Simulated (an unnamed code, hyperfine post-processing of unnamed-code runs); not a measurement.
# NaGdSe2: isotropic lines and sites in a paramagnetic 23Na spectrum

Calculated values: DFT, PBEsol+U, plane-wave PAW, default files (PAW set soft_2), collinear spin, scalar-relativistic (unnamed code), contact and point-dipole shifts scaled to 340 K with Θ = 0 K (a pure Curie law); spin-only moments, above the ordering temperature.

```xyz
8
Lattice="-2.0854 3.6119 0.0000 -8.3414 0.0000 0.0000 -2.0854 1.2040 6.9123" Properties=species:S:1:pos:R:3 pbc="T T T"
Gd    0.0000    0.0000    0.0000
Gd   -4.1707    0.0000    0.0000
Se   -6.2559    3.6121    5.3175
Se  -10.4266    3.6121    5.3175
Se   -2.0855    1.2039    1.5948
Se   -6.2563    1.2039    1.5948
Na   -4.1707    2.4080    3.4562
Na   -8.3414    2.4080    3.4562
```

23Na MAS at 7.05 T (79.4 MHz), 62.5 kHz, 340 K; contact and dipolar shift alone, no orbital or quadrupolar part; lines under 1.5 % of the strongest are left out. Lines of the NMR spectrum (strongest = 100):

```csv
position (ppm),intensity
-4077.5,3.5
-3290.8,28
-2504.1,100
-1717.4,59
-930.7,27
-143.9,41
642.8,13
1429.5,4.3
```

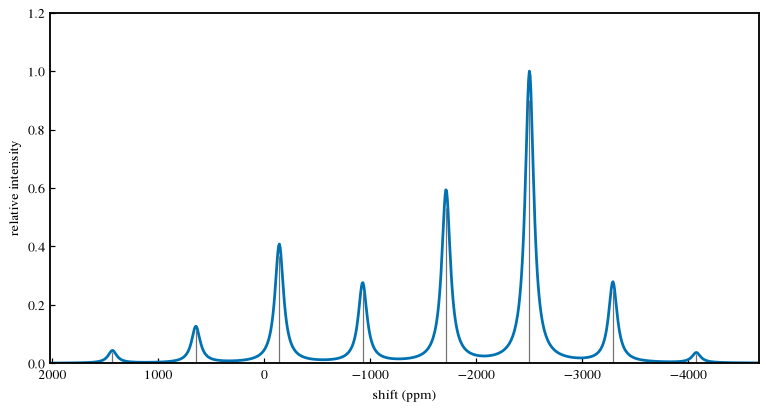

The NMR spectrum, broadened with Lorentzians of width 98 ppm; bars mark the lines.

**Question.** Which lines are isotropic ones rather than spinning sidebands, and which Na atoms give them?

Sidebands are spaced by 787 ppm (the spinning rate over the resonance of 79.4 MHz). An isotropic line need not be the tallest: it is the area-weighted centre of its own family of sidebands, and the one that stays put when the rate is changed. Isotropic shifts: -1717 ppm for atom 7 and the 1 atom equivalent to it (12 Gd through links of 90° (12) and 176° (6)), reduced anisotropy 2701 ppm.

Run time: 46 s on 4 threads of Arm Neoverse V2, shared host (unnamed code, SCF and fields at the nuclei, PBEsol+U, spin-polarised, NaGdSe2, 8 atoms, k-mesh 6×6×6, cutoff 420 eV).

[Logs are printed without paths, hosts, clocks, repeated set-up lines and the standing remarks that a program may print on its own settings, such as how far it seeks lower states.]

[Hosts, paths, dates, database ids (printed as entryN), source tags and the programs' standing remarks are cut or masked in the printed files.]
